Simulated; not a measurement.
# Angle-resolved view of trilayer T-TiS2

Aim: the bands that angle-resolved photoemission would see on trilayer T-TiS2, and the vacuum level.

Calculated with an electronic-structure code; DFT, PBEsol, plane-wave PAW, default files, scalar-relativistic.

The database entry behind the starting cell is an old determination (1949), so it need not match the best structure at ambient conditions.

## 1. Starting point

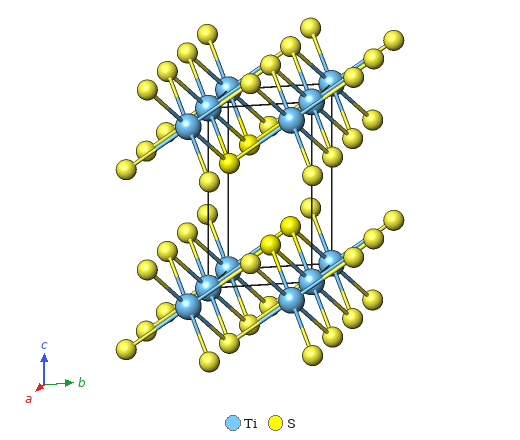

The cell as given, slightly off an axis (titanium blue, sulfur yellow). 2×1×1 cells are drawn. Some periodic images of atoms are drawn too.

## 2. The crystal that the slab is cut from

The crystal itself, as given and without relaxation, is the reference for what the surface changes.

input.yaml

```yaml
crystal:
  lattice:
    - [3.412, 0.0, 0.0]
    - [-1.706, 2.9548786777, 0.0]
    - [0.0, 0.0, 5.695]
  atoms:
    - { symbol: Ti, position: [0.0, 0.0, 0.0] }
    - { symbol: S, position: [0.6666666667, 0.3333333333, 0.75] }
    - { symbol: S, position: [0.3333333333, 0.6666666667, 0.25] }
kpoints:
  mp_grid: { grid: [12, 12, 6] }
scf:
  occupations: { method: fermi_dirac, width: 0.02 }
  n_extra_bands: 12
hamiltonian:
  xc: pbesol
  pseudopotentials: { kind: paw }
output:
  forces: true
  stress: true
  efg: { contact_densities: true }
  dos:
    projected: true
    de: 0.05
    e_range: [-30, 12]
    nscf_kmesh: { grid: [12, 12, 8] }
```

Started as:

```console
> dft run input.yaml --threads 2 --pin off --max-ram 6144MiB --backend cpu --events-out ev --progress --plain --runs-dir out
```

Numbers of over 12 decimals in the logs are rounded to 6 here.

Output:

```text
scf.n_extra_bands = 12 over 12 filled bands (N_el = 24.0): the run solves 24 bands
Engine: dft, aarch64-unknown-linux-gnu
Pseudopotentials: kind: paw
Pseudopotential: Ti, paw, valence charge 12, recommended cutoff 420 eV (normal), Ti.paw
Pseudopotential: S, paw, valence charge 6, recommended cutoff 420 eV (normal), S.paw
Functional definition: PBEsol
  exchange = pbesol_x
  correlation = pbesol_c
Crystal: 3 atoms, lattice volume = 57.417 Å³
Basis set: ecut = 420 eV, 1123 PW (Γ), exchange–correlation on 48×48×80 points (8 copies of the dense FFT grid, shifted against one another)
Bands: 24, of which v1, the nominal top of the filled ones, is band 12 counted from 1 (11 counted from 0)
Symmetry: 12 space group operations
Space group: P-3m1 (ITA 164), of the structure as read, at distance tolerance 3.9e-5 Å
k-points: 100 of 864
Non-local potential: Ti, projectors of the file, l = 0: 3, l = 1: 2, l = 2: 3, l = 3: 1
Non-local potential: S, projectors of the file, l = 0: 2, l = 1: 2, l = 2: 2
PAW form: soft (Blöchl's): semilocal exchange-correlation on the pseudo side does not see the compensation charge
PAW frozen core: Ti, regenerated for the run's functional, and the local potential with it (the file was generated under x = pbe(κ = 0.804, μ = 0.219515), c = pbe(β = 0.066725))
PAW frozen core: S, regenerated for the run's functional, and the local potential with it (the file was generated under x = pbe(κ = 0.804, μ = 0.219515), c = pbe(β = 0.066725))
PAW one-centre angular grid: Ti, 590 points (default); XC on 64 Gauss nodes
PAW one-centre angular grid: S, 110 points (default); XC on 64 Gauss nodes
Initial density: superposition of atomic densities (neutral atoms: chi_scale 0, normalization atom), corrected by the library's trained network
Initial wavefunctions: pseudopotential atomic-orbital guess
Functional: x = pbesol(κ = 0.804, μ = 0.123457), c = pbesol(β = 0.046)
SCF iter   1: F=—  HF=-4247.724565 eV  |F-HF|=—  |Δ(HF+E_count)|=         —  Δρ=4.54e-3  dr2=1.30e-2  ethr=1.77e-3  ⟨swp⟩=5.8  Hψ=11739  notcnv=0  defer=46
preconditioner: auto → Kerker (q_TF=auto, 2.359 Å⁻¹)  [metal: Δε(μ)=0.011 eV  Ē_g=11.664 eV  σ=0.020 eV  W_gap=0.14  n_scr=10 (ndim 8)  ℏωp=19.6 eV  f_vac=0.009  D(μ)=0.76/eV (n_scr^D=2)]
SCF iter   2: F=—  HF=-4247.721719 eV  |F-HF|=—  |Δ(HF+E_count)|=   2.85e-3  Δρ=2.66e-3  dr2=5.37e-3  ethr=5.41e-5  ⟨swp⟩=2.0  Hψ=3724  notcnv=0  defer=675
SCF iter   3: F=—  HF=-4247.720628 eV  |F-HF|=—  |Δ(HF+E_count)|=   1.09e-3  Δρ=5.96e-4  dr2=2.69e-4  ethr=2.24e-5  ⟨swp⟩=2.0  Hψ=2963  notcnv=0  defer=675
SCF iter   4: F=—  HF=-4247.720648 eV  |F-HF|=—  |Δ(HF+E_count)|=   1.99e-5  Δρ=1.82e-4  dr2=3.14e-5  ethr=1.12e-6  ⟨swp⟩=2.0  Hψ=2526  notcnv=0  defer=675
SCF iter   5: F=—  HF=-4247.720650 eV  |F-HF|=—  |Δ(HF+E_count)|=   2.42e-6  Δρ=4.76e-5  dr2=5.47e-6  ethr=1.31e-7  ⟨swp⟩=2.1  Hψ=2323  notcnv=0  defer=675
SCF iter   6: F=—  HF=-4247.720651 eV  |F-HF|=—  |Δ(HF+E_count)|=   7.73e-7  Δρ=2.01e-5  dr2=9.76e-7  ethr=2.28e-8  ⟨swp⟩=2.6  Hψ=2264  notcnv=0  defer=675
SCF iter   7: F=-4247.720651 eV  HF=-4247.720651 eV  |F-HF|=6.68e-10  |Δ(HF+E_count)|=   7.96e-9  Δρ=3.77e-6  dr2=1.35e-8  ethr=4.17e-10  ⟨swp⟩=7.5  Hψ=11791  notcnv=0
SCF 1 converged in 7 iterations: F = -4247.720651 eV  dr2 = 1.35e-8
  greatest PAW one-centre occupation: 0.999 electrons in one spin orbital (limit 2), on the Ti atom at site 0 (counted from 0), in its partial waves of l = 0
NSCF: frozen V_eff on 131 k-points
SCF converged after 7 iterations
Free energy (F): -4247.720651 eV
Harris-Foulkes:  -4247.720651 eV  (|F-HF|=6.68e-10)
Internal energy: -4247.719756 eV  (E = F + TS)
E sigma→0 (E₀):  -4247.720203 eV
Entropy (-TS):   -0.000895 eV (-0.298 meV/atom)
Fermi energy:    7.711776 eV
--- Per-component energies (eV) ---
  E_band       = -215.432684
  E_kinetic    = 483.720808
  E_local      = -1567.925618  (includes V_loc(G=0)·N_el)
  E_nonlocal   = 64.320692
  E_hartree    = 639.582998
  E_xc         = -289.200834
  E_vxc        = -296.577102  (∫ρ·V_xc dr)
  E_paw        = -2189.379744  (= ΣΔE_a)
  E_vpaw       = -178.139416  (= ΣTr[D̂ρ^β])
  E_aug_tail   = 0.000126  (compensation charges beyond the density's cutoff)
  E_ewald      = -1389.101467
  E_core_change = 0.263283  (= ΣΔE_core)
  E_smearing   = -0.000895  (= −TS)
  E_closure    = 0.000000  (closes the sum)
  Σ components = -4247.720651   (vs F -4247.720651, Δ=0.00e0)
--- Forces (eV/Å), atoms counted from 1 ---
  atom   1  Ti    -0.00000000    -0.00000000     0.00000000
  atom   2  S      0.00000000    -0.00000000     0.28227695
  atom   3  S     -0.00000000     0.00000000    -0.28227695
  max |Σ_I F_I| component: 5.55e-17 eV/Å
--- Stress (GPa, compression-positive) ---
       -4.043501       0.000000       0.000000
        0.000000      -4.043501      -0.000000
        0.000000      -0.000000      -2.561441
  P = ⅓ Tr σ = -3.5495 GPa (-35.495 kbar)
--- PAW observables at the nuclei: V_zz in 10²¹ V/m², potentials from the cell's mean, atoms counted from 1 ---
  atom   1  Ti V_zz =    -2.082536   η = 0.0000   by run symmetry: allowed
            electrostatic potential = -2524.846432 V   contact ρ = 56639.818500 e/Å³
  atom   2  S  V_zz =    -1.069245   η = 0.0000   by run symmetry: allowed
            electrostatic potential = -1633.624057 V   contact ρ = 19702.946331 e/Å³
  atom   3  S  V_zz =    -1.069245   η = 0.0000   by run symmetry: allowed
            electrostatic potential = -1633.624057 V   contact ρ = 19702.946331 e/Å³
--- Band table (eV; the first three rows and the last of 100) ---
  k-point 0: bands = [... 8 lower, 4.9536, 7.7116, 7.8111, 7.8111, 8.1912, 8.1912, 8.5942, 11.1839, ... 8 higher]
  k-point 1: bands = [... 8 lower, 4.9646, 7.0613, 7.7644, 7.7644, 8.1871, 8.1871, 8.8889, 11.2602, ... 8 higher]
  k-point 2: bands = [... 8 lower, 4.9872, 5.9705, 7.6753, 7.6753, 8.1775, 8.1775, 9.1302, 11.4136, ... 8 higher]
  k-point 99: bands = [... 8 lower, 3.8726, 4.6646, 5.5340, 5.5340, 8.8676, 9.1666, 9.1666, 11.3775, ... 8 higher]
```

Wall time 7.6 s (2 threads of Arm Neoverse V1, shared host); peak memory 0.42 GiB; 14 s of CPU time.

Reading the cycles: dr2 is the Hartree energy of the density residual (eV), the measure of convergence; HF is the Harris–Foulkes estimate of the energy, which meets the free energy F at convergence.

This step gave:

* free energy: -4247.7207 eV
* energy at zero smearing: -4247.7202 eV
* smearing term TS: 8.95e-4 eV
* Fermi energy: 7.712 eV
* symmetry operations: 12
* pressure: -3.549 GPa
* zero of energy: Fermi level
* share of occupied states in no projected shell: 0.0096 of the occupied states in the window
* DOS at the Fermi level: 0.2128 states/eV/cell

The DOS has structure finer than the step of the table below, so its rows give means over 2 eV, whole bins alone (the curve runs from -15.2 to 10.8 eV). Peaks (eV: height): total -11.8: 7.61, -2.7: 9.45, 1.6: 7.83, 1.8: 6.77; S 3p -4.4: 3.67, -2.7: 5.88, -1.4: 2.47, 3.3: 1.55; Ti 3d -2.7: 3.30, 0.7: 3.50, 1.6: 6.78, 1.8: 5.60; S 3s -11.8: 6.85; Ti 4s -13.2: 0.243, 8.2: 0.423, 9.4: 0.289, 10.2: 0.191.

* holds the states left over by the projection beside any projected weight of its own. The DOS by E, zero at the Fermi level; means over each step; values in states/eV/cell:

| E (eV) | total | S 3p | Ti 3d | S 3s | Ti 4s | Ti 4p* |
| --- | --- | --- | --- | --- | --- | --- |
| -14 | 0.188 | 0.00355 | 5.0e-4 | 0.116 | 0.0673 | 5.9e-4 |
| -12 | 1.81 | 0.0331 | 0.115 | 1.55 | 0.0992 | 0.0117 |
| -10 | 0 | 0 | 0 | 0 | 0 | 0 |
| -8 | 0 | 0 | 0 | 0 | 0 | 0 |
| -6 | 0.160 | 0.110 | 0.0278 | 0.00282 | 0.0172 | 0.00137 |
| -4 | 2.28 | 1.68 | 0.415 | 0.0596 | 0.0909 | 0.0373 |
| -2 | 3.23 | 2.35 | 0.741 | 0.0587 | 0.0198 | 0.0545 |
| 0 | 1.31 | 0.432 | 0.825 | 0.0143 | 0.00863 | 0.0267 |
| 2 | 2.29 | 0.430 | 1.79 | 0.0171 | 0.0192 | 0.0338 |
| 4 | 1.74 | 0.627 | 0.966 | 0.0620 | 0.00630 | 0.0807 |
| 6 | 0.495 | 0.0215 | 0.00843 | 0.00588 | 0.0470 | 0.412 |
| 8 | 2.26 | 0.111 | 0.0337 | 0.0619 | 0.287 | 1.77 |

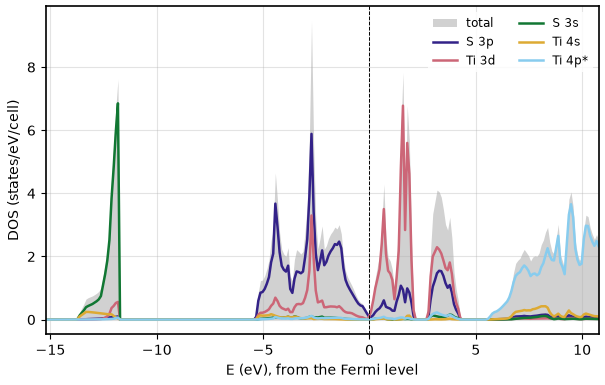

DOS, plotted against E.

Maxima picked by a test of local sharpness, so broad peaks and shoulders can be missing; peaks within 0.45 eV of a curve's cut are left out. Valence peaks, by row:

| photon energy (eV) | binding energy (eV) | height (% of the maximum within 13 eV) | main shell | its share (%) |
| --- | --- | --- | --- | --- |
| 21.2 | 4.4 | 48.87 | S 3p | 66.84 |
| 21.2 | 2.75 | 100 | Ti 3d | 53.21 |
| 21.2 | 1.6 | 41.82 | S 3p | 70.43 |
| 150 | 11.95 | 64.67 | S 3s | 80.87 |
| 150 | 4.4 | 49.46 | S 3p | 65.82 |
| 150 | 2.75 | 100 | Ti 3d | 52.34 |
| 150 | 1.6 | 42.18 | S 3p | 69.57 |
| 250 | 11.95 | 86.65 | S 3s | 88.1 |
| 250 | 4.4 | 54.04 | S 3p | 73.96 |
| 250 | 2.75 | 100 | S 3p | 57.15 |
| 250 | 1.6 | 46.63 | S 3p | 77.28 |
| 1487 | 11.95 | 100 | S 3s | 98.3 |
| 1487 | 4.4 | 18.2 | S 3p | 82.13 |
| 1487 | 2.75 | 27.15 | S 3p | 78.7 |
| 1487 | 1.6 | 15.64 | S 3p | 86.13 |
| 5950 | 11.95 | 100 | S 3s | 99.2 |
| 5950 | 4.4 | 6.73 | S 3p | 64.36 |
| 5950 | 2.75 | 8.637 | S 3p | 71.71 |

Recipe: projected DOS times atomic cross section and asymmetry factor (unpolarised light, 54.7° from the beam), occupied states only, Fermi edge at 300 K, a Lorentzian width of 0.05 eV growing by 0 eV per eV of binding energy, and a resolution of 0.35 eV. Curves are cut 10 eV under the photon energy, above any shell that the free atom's threshold puts out of reach, or at the lower edge of the window: 10.9 eV at 21.2 eV, 15.2 eV at 150 eV, 15.2 eV at 250 eV, 15.2 eV at 1486.7 eV and 15.2 eV at 5950 eV. Matrix elements of the solid and inelastic losses aren't modelled, nor non-dipole terms, which matter above 3 keV.

How the area divides among the shells (%):

| shell | 21.2 eV | 150 eV | 250 eV | 1486.7 eV | 5950 eV |
| --- | --- | --- | --- | --- | --- |
| Ti 4s | 0.1 | 0.6 | 0.8 | 2.2 | 4.0 |
| Ti 3d | 39.8 | 33.8 | 23.7 | 4.0 | 0.5 |
| S 3s | 0.0 | 18.0 | 23.4 | 57.0 | 80.5 |
| S 3p | 60.0 | 47.5 | 52.0 | 36.7 | 14.9 |

At this lattice the functional leaves a pressure of -3.5 GPa, which narrows the bands against the functional's own equilibrium. At the Fermi level the DOS is 0.21 states/eV a cell, and on the broadened curves Ti 3d holds 53 % of the total there.

(Part 1 of 3 ends here.)

[Logs are printed without paths, hosts, clocks, repeated set-up lines and the standing remarks that a program may print on its own settings, such as how far it seeks lower states.]

[Hosts, paths, dates, database ids (printed as entryN), source tags and the programs' standing remarks are cut or masked in the printed files.]

[Maps of the electrostatic potential energy from the program leave out the sawtooth potential of an applied field or a dipole correction, so their vacuum need not be flat; work functions include it.]
